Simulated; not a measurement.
## Run report: ZnO, geometry relaxation (part 1 of 3)

- system: ZnO (slab, 20 atoms in the cell)
- method: DFT PBE, scalar-relativistic, plane waves, PAW, no spin polarisation

The structure derives from an entry of the Crystallography Open Database. The input holds or restrains some coordinates. Forces given for the steps count only the free coordinates. It belongs to a series of runs on one base structure; here: clean surface, atoms relaxed.

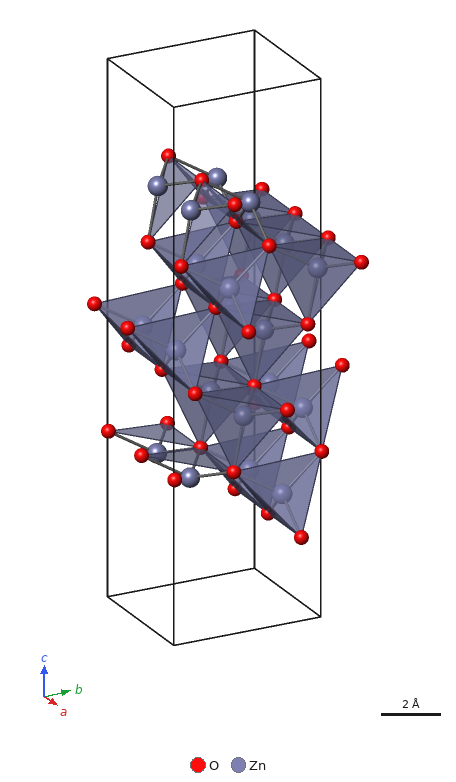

Figure 1. The input geometry (polyhedral view of the 2 × 1 repeat of the cell, with the vacuum cut short, seen slightly off an axis; polyhedra are completed across the faces of the cell). An atom can appear more than once, as a periodic image.

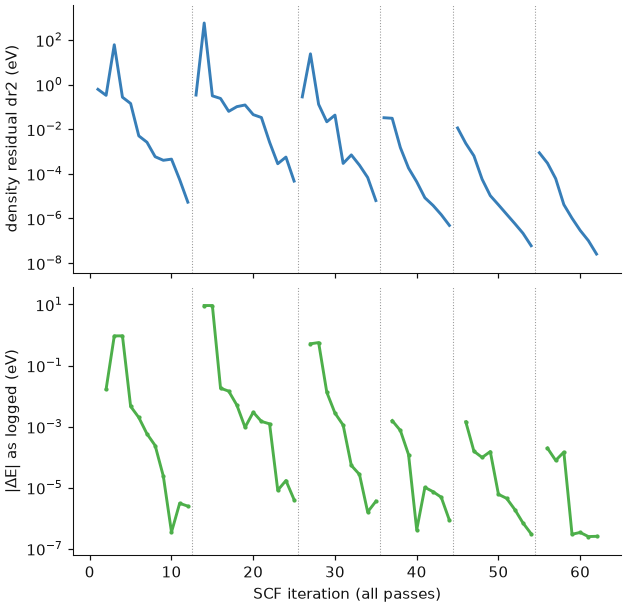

Figure 2. Convergence of the self-consistent field: density residual dr2 and size of the energy change against the SCF iteration. The dotted lines part the SCF passes of the relaxation: geometry steps, rejected trials and re-solves on a re-selected basis. The 6 passes take 8 to 13 iterations each, 62 in all.

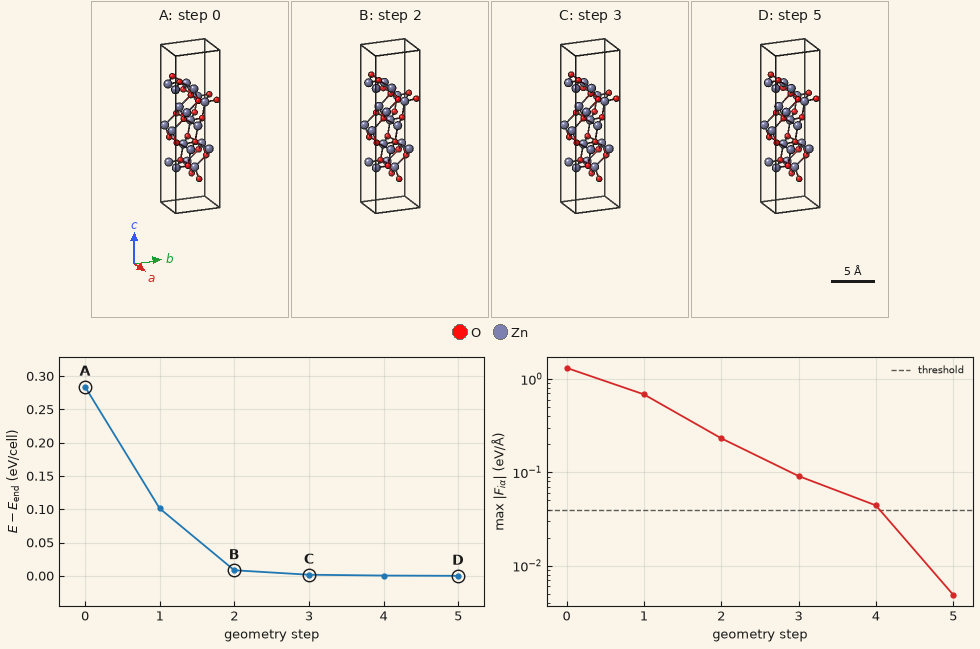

Figure 3. Frames of the restrained relaxation (ball-and-stick view of the 2 × 1 repeat of the cell, with the vacuum cut short (origin shifted), seen slightly off an axis) above the curves, on which the letters mark them (the first geometry is step 0 here and step 1 in the log).

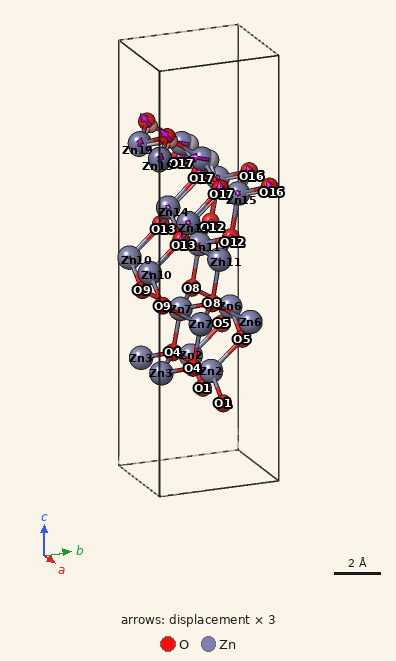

Figure 4. Start (faint) and end (solid) with the displacements as pink arrows, magnified 3 times (ball-and-stick view of the 2 × 1 repeat of the cell, with the vacuum cut short (origin shifted), seen slightly off an axis). The atom that moves furthest is Zn18 (0.33 Å). Largest moves by element: Zn 0.33 Å, O 0.26 Å. The lattice vectors keep their values. Among the contacts that change: Zn14–O17 1.974 → 2.076 Å, Zn19–O20 1.974 → 1.898 Å, Zn18–O20 1.988 → 1.920 Å, Zn10–O13 1.974 → 2.022 Å. Among the angles that change: O17–Zn18–O20 108.1° → 116.8°, Zn18–O20–Zn19 108.1° → 99.7°, Zn15–O17–Zn18 108.1° → 115.6°. The energy falls by 0.284 eV per cell of the calculation in 5 geometry steps. Largest force component: 1.3 eV/Å at the start, 0.0049 eV/Å at the end. (Atoms are counted from 1 in the order of the input.)

The input that produced these results follows, with the program's output.

### The input
```yaml
crystal:
  lattice:
    - [3.24939872, 0.0, 0.0]
    - [-1.62469936, 5.91595119, 0.0]
    - [0.0, 0.0, 29.9640000951]
  atoms:
    - { symbol: O, position: [0.3898889, 0.7797778, 0.3003604316] }
    - { symbol: Zn, position: [0.88198814, 0.76397628, 0.3376365813] }
    - { symbol: Zn, position: [0.15084359, 0.30168717, 0.3514048312] }
    - { symbol: O, position: [0.73416614, 0.46833228, 0.369201661] }
    - { symbol: O, position: [0.00302159, 0.00604318, 0.3829699109] }
    - { symbol: Zn, position: [0.49512083, 0.99024166, 0.4202460606] }
    - { symbol: Zn, position: [0.76397628, 0.52795255, 0.4340143005] }
    - { symbol: O, position: [0.34729883, 0.69459766, 0.4518111404] }
    - { symbol: O, position: [0.61615428, 0.23230856, 0.4655793903] }
    - { symbol: Zn, position: [0.10825352, 0.21650704, 0.50285553] }
    - { symbol: Zn, position: [0.37710897, 0.75421793, 0.5166237799] }
    - { symbol: O, position: [0.96043152, 0.92086304, 0.5344206097] }
    - { symbol: O, position: [0.22928697, 0.45857394, 0.5481888596] }
    - { symbol: Zn, position: [0.72138621, 0.44277242, 0.5854650093] }
    - { symbol: Zn, position: [0.99024166, 0.98048332, 0.5992332592] }
    - { symbol: O, position: [0.57356421, 0.14712842, 0.6170300891] }
    - { symbol: O, position: [0.84241966, 0.68483932, 0.630798339] }
    - { symbol: Zn, position: [0.3345189, 0.6690378, 0.6680744887] }
    - { symbol: Zn, position: [0.60337435, 0.2067487, 0.6818427286] }
    - { symbol: O, position: [0.1866969, 0.3733938, 0.6996395684] }
basis:
  ecutwfc: 420.0
  fft_grid_basis: typed
kpoints:
  mp_grid: { grid: [8, 5, 1] }
hamiltonian:
  xc: pbe
  pseudopotentials: { kind: paw }
scf:
  occupations: { method: gaussian, width: 0.05 }
output:
  forces: true
  eigenvalues: true
efield:
  axis: 3
  dipole_correction: true
  ramp_width: 0.04
relax:
  adjacent_minimum: "off"
  f_tol: 0.04
  max_steps: 40
  constraints: [{ sites: [0, 1, 2, 3, 4, 5, 6, 7, 8] }]
```

Launch command:
```bash
dft run input.yaml --threads 4 --pin off --max-ram 8847MiB --backend cpu --events-out ev --progress --plain --runs-dir out
```

### Output
```
Warning: crystal.symmetry: narrowed to the stabiliser of the k-point mesh — unitary ops 2 → 1; excluded 1 operation that carries a point of the 8×5×1 mesh (shift [0, 0, 0]) off the mesh (the run samples exactly the mesh kpoints.mp_grid names, as under crystal.symmetry.detect: false, and its converged state has the mesh's symmetry, not the crystal's; ε∞, the Born charges and the force constants of a linear response (`dielectric:` by the response, `phonons.method: dfpt`) are averaged over those of the crystal's operations that the state keeps within a tolerance, where `mesh_tensors`, `unaveraged_element` or `gamma_mean_max_change_ev_ang2` stands beside them; a row that `dielectric.field_direction` solves alone is averaged likewise, with nothing beside; a Γ-centred mesh of equal divisions is mapped onto itself by every operation and keeps the whole group, as does a half-shifted one under kpoints.further_shifts: images)
Engine: dft, aarch64-unknown-linux-gnu
Pseudopotentials: kind: paw
Pseudopotential: O, paw, valence charge 6, recommended cutoff 420 eV (normal), O.paw
Pseudopotential: Zn, paw, valence charge 12, recommended cutoff 420 eV (normal), Zn.paw
Functional definition: PBE
  parameter kappa = 0.804
  parameter beta = 0.06672455060314922
  exchange = pbe_x(kappa = kappa, mu = beta*pi^2/3)
  correlation = pbe_c(beta = beta)
Crystal: 20 atoms, lattice volume = 576.006 Å³
Basis set: ecut = 420 eV, 11323 PW (Γ), exchange–correlation on 48×90×432 points (8 copies of the dense FFT grid, shifted against one another)
Bands: 110, of which v1, the nominal top of the filled ones, is band 90 counted from 1 (89 counted from 0)
Symmetry: 1 space group operations
k-points: 21 of 40 (time reversal used)
Non-local potential: O, projectors of the file, l = 0: 2, l = 1: 2, l = 2: 1
Non-local potential: Zn, projectors of the file, l = 0: 2, l = 1: 2, l = 2: 3, l = 3: 1
PAW form: soft (Blöchl's): semilocal exchange-correlation on the pseudo side does not see the compensation charge
PAW one-centre angular grid: O, 110 points (default); XC on 64 Gauss nodes
PAW one-centre angular grid: Zn, 590 points (default); XC on 64 Gauss nodes
Initial density: superposition of atomic densities (neutral atoms: chi_scale 0, normalization atom), corrected by the library's trained network
Initial wavefunctions: pseudopotential atomic-orbital guess
Functional: x = pbe(κ = 0.804, μ = 0.2195149727645171), c = pbe(β = 0.06672455060314922)
SCF iter   1: F=—  HF=-38863.679247 eV  |F-HF|=—  |Δ(HF+E_count)|=         —  Δρ=4.81e-3  dr2=6.10e-1  ethr=1.77e-3  p=0.197 e·Å  D=6.18e-2 V/Å  ΔV_dip=-1.85 eV  dr2_dipole=3.62e-1  V_vac-E_F(+/−)=5.28/7.13 eV  ⟨swp⟩=8.1  Hψ=11212  notcnv=0  defer=181
efield: sawtooth ramp at fractional position 0.9800 (placed from the atoms, in the widest stretch of the axis that holds none; the zero of the levels goes with the place), width 0.0400; the density the first Hamiltonian is built on has a dipole p = 0.197 e·Å; the dipole correction subtracts the counter field D = 6.18e-2 V/Å, which shifts the + side's vacuum level by -1.85 eV against the − side's; the planar-averaged density in the ramp window peaks in size at 3.0e-6 e/Å³
preconditioner: auto → LDOS  [insulator: Δε(μ)=0.174 eV  Ē_g=11.833 eV  σ=0.050 eV  W_gap=0.69  n_scr=108 (ndim 8)  ℏωp=20.8 eV  f_vac=0.553  D(μ)=4.42/eV (n_scr^D=20)  ε∞_Penn≈4.1  β→1.0]
SCF iter   2: F=—  HF=-38863.662408 eV  |F-HF|=—  |Δ(HF+E_count)|=   1.68e-2  Δρ=3.18e-3  dr2=3.27e-1  ethr=3.39e-4  p=0.228 e·Å  D=7.17e-2 V/Å  ΔV_dip=-2.15 eV  dr2_dipole=1.72e-1  V_vac-E_F(+/−)=5.22/7.37 eV  ⟨swp⟩=2.0  Hψ=2794  notcnv=0  defer=297
SCF iter   3: F=—  HF=-38864.596823 eV  |F-HF|=—  |Δ(HF+E_count)|=   9.34e-1  Δρ=3.16e-2  dr2=6.05e1  ethr=1.82e-4  p=0.405 e·Å  D=1.27e-1 V/Å  ΔV_dip=-3.81 eV  dr2_dipole=3.69e1  V_vac-E_F(+/−)=3.71/7.52 eV  ⟨swp⟩=3.5  Hψ=5714  notcnv=0  defer=303  recentre
SCF iter   4: F=—  HF=-38863.656776 eV  |F-HF|=—  |Δ(HF+E_count)|=   9.40e-1  Δρ=2.72e-3  dr2=2.70e-1  ethr=1.82e-4  p=0.229 e·Å  D=7.20e-2 V/Å  ΔV_dip=-2.16 eV  dr2_dipole=1.58e-1  V_vac-E_F(+/−)=5.16/7.32 eV  ⟨swp⟩=2.5  Hψ=3098  notcnv=0  defer=283
SCF iter   5: F=—  HF=-38863.652175 eV  |F-HF|=—  |Δ(HF+E_count)|=   4.60e-3  Δρ=1.85e-3  dr2=1.41e-1  ethr=1.50e-4  p=0.238 e·Å  D=7.49e-2 V/Å  ΔV_dip=-2.24 eV  dr2_dipole=8.21e-2  V_vac-E_F(+/−)=5.11/7.35 eV  ⟨swp⟩=1.0  Hψ=2667  notcnv=0  defer=283
SCF iter   6: F=—  HF=-38863.650188 eV  |F-HF|=—  |Δ(HF+E_count)|=   1.99e-3  Δρ=5.58e-4  dr2=5.00e-3  ethr=7.82e-5  p=0.251 e·Å  D=7.88e-2 V/Å  ΔV_dip=-2.36 eV  dr2_dipole=2.16e-3  V_vac-E_F(+/−)=5.02/7.39 eV  ⟨swp⟩=1.0  Hψ=2014  notcnv=0  defer=283
SCF iter   7: F=—  HF=-38863.650767 eV  |F-HF|=—  |Δ(HF+E_count)|=   5.79e-4  Δρ=7.45e-4  dr2=2.59e-3  ethr=2.78e-6  p=0.249 e·Å  D=7.81e-2 V/Å  ΔV_dip=-2.34 eV  dr2_dipole=3.03e-4  V_vac-E_F(+/−)=5.04/7.38 eV  ⟨swp⟩=2.0  Hψ=3724  notcnv=0  defer=283
SCF iter   8: F=—  HF=-38863.650527 eV  |F-HF|=—  |Δ(HF+E_count)|=   2.40e-4  Δρ=3.35e-4  dr2=5.82e-4  ethr=1.44e-6  p=0.249 e·Å  D=7.83e-2 V/Å  ΔV_dip=-2.35 eV  dr2_dipole=1.82e-5  V_vac-E_F(+/−)=5.05/7.39 eV  ⟨swp⟩=1.0  Hψ=2167  notcnv=0  defer=283
SCF iter   9: F=—  HF=-38863.650551 eV  |F-HF|=—  |Δ(HF+E_count)|=   2.39e-5  Δρ=2.05e-4  dr2=4.02e-4  ethr=3.23e-7  p=0.250 e·Å  D=7.86e-2 V/Å  ΔV_dip=-2.35 eV  dr2_dipole=1.11e-4  V_vac-E_F(+/−)=5.04/7.40 eV  ⟨swp⟩=1.7  Hψ=2083  notcnv=0  defer=284
SCF iter  10: F=—  HF=-38863.650551 eV  |F-HF|=—  |Δ(HF+E_count)|=   3.50e-7  Δρ=1.32e-4  dr2=4.53e-4  ethr=2.23e-7  p=0.251 e·Å  D=7.87e-2 V/Å  ΔV_dip=-2.36 eV  dr2_dipole=2.35e-4  V_vac-E_F(+/−)=5.04/7.40 eV  ⟨swp⟩=2.0  Hψ=2341  notcnv=0  defer=285
SCF iter  11: F=—  HF=-38863.650548 eV  |F-HF|=—  |Δ(HF+E_count)|=   3.07e-6  Δρ=5.73e-5  dr2=5.47e-5  ethr=2.23e-7  p=0.250 e·Å  D=7.86e-2 V/Å  ΔV_dip=-2.36 eV  dr2_dipole=2.53e-5  V_vac-E_F(+/−)=5.05/7.40 eV  ⟨swp⟩=1.7  Hψ=2155  notcnv=0  defer=285
SCF iter  12: F=-38863.650550 eV  HF=-38863.650551 eV  |F-HF|=5.76e-7  |Δ(HF+E_count)|=   2.48e-6  Δρ=2.49e-5  dr2=5.34e-6  ethr=2.22e-8  p=0.250 e·Å  D=7.86e-2 V/Å  ΔV_dip=-2.35 eV  dr2_dipole=1.80e-6  V_vac-E_F(+/−)=5.05/7.40 eV  ⟨swp⟩=19.5  Hψ=14024  notcnv=0
SCF 1 converged in 12 iterations: F = -38863.650550 eV  dr2 = 5.34e-6
  greatest PAW one-centre occupation: 0.988 electrons in one spin orbital (limit 2), on the Zn atom at site 18 (counted from 0), in its partial waves of l = 2
relax step   1: F+E_penalty+E_count = -38863.65055013 eV  Δ(F+E_penalty+E_count) = +0.000e0 eV  max|allowed force component| = 1.318e0 eV/Å  Δτ_max = 0.0000 Å  (12 SCF iters, dr2 threshold 4.00e-5 eV, accepted)
Initial density: handed on by an earlier stage of this run
Initial wavefunctions: those handed on with the density
iter 1 solved again at ethr=1.87e-4 eV; its pass at ethr=3.10e-3 eV (dr2=3.36e-1 eV) is discarded
```

Run time: the PBE relaxation behind this (20 atoms in its input) took 7.5 min of wall time on 4 threads of Arm Neoverse V1, with a peak memory of 2.1 GiB. The host was shared with other jobs. The program was a development build.
